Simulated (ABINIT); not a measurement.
# Bands of Ca₃PN along high-symmetry lines

Ca₃PN (space group Pm3̄m, No. 221); a = 4.730 Å. The plot shows bands calculated in ABINIT with the LDA functional (a plane-wave cutoff of 980 eV). Dots are the computed points. Zero is the top of the valence band.

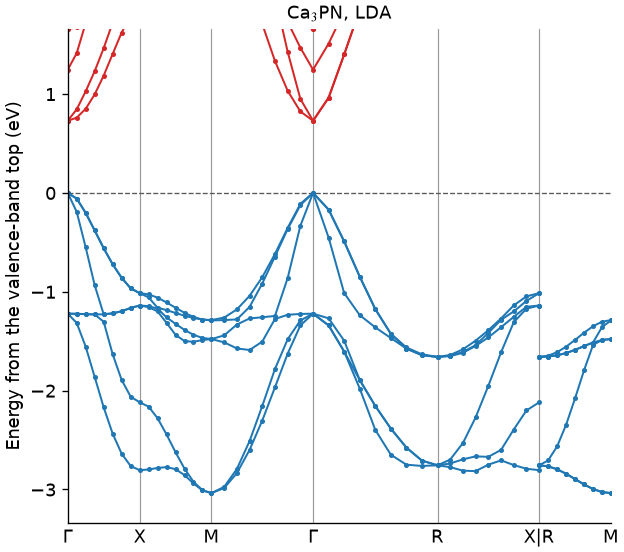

Both band edges lie at Γ on this path. The gap is 0.73 eV and direct on this path, to within 0.01 eV. The uppermost set of filled bands, six in number, spans 3.0 eV on these lines. LDA as a rule gives too small a gap, so the measured one is probably larger.

| point | highest filled (eV) | lowest empty (eV) | difference (eV) |
| --- | --- | --- | --- |
| Γ | 0.00 | 0.73 | 0.73 |
| X | −1.01 | 1.86 | 2.87 |
| M | −1.29 | 2.71 | 3.99 |
| R | −1.66 | 2.38 | 4.03 |

Some of these levels lie outside the frame of the plot.

Wall times in the study that this comes from, which may hold more runs than are used here (ABINIT, LDA, Ca3PN, 5 atoms, cutoff 36 Ha), all on 4 MPI ranks of Arm Neoverse V2, shared host:

| run | k-mesh | wall time |
| --- | --- | --- |
| SCF | 4×4×4 | 25 s |
| bands | – | 67 s |

Each time is that of one step. Some steps read the files of earlier runs, which need not all be listed here.
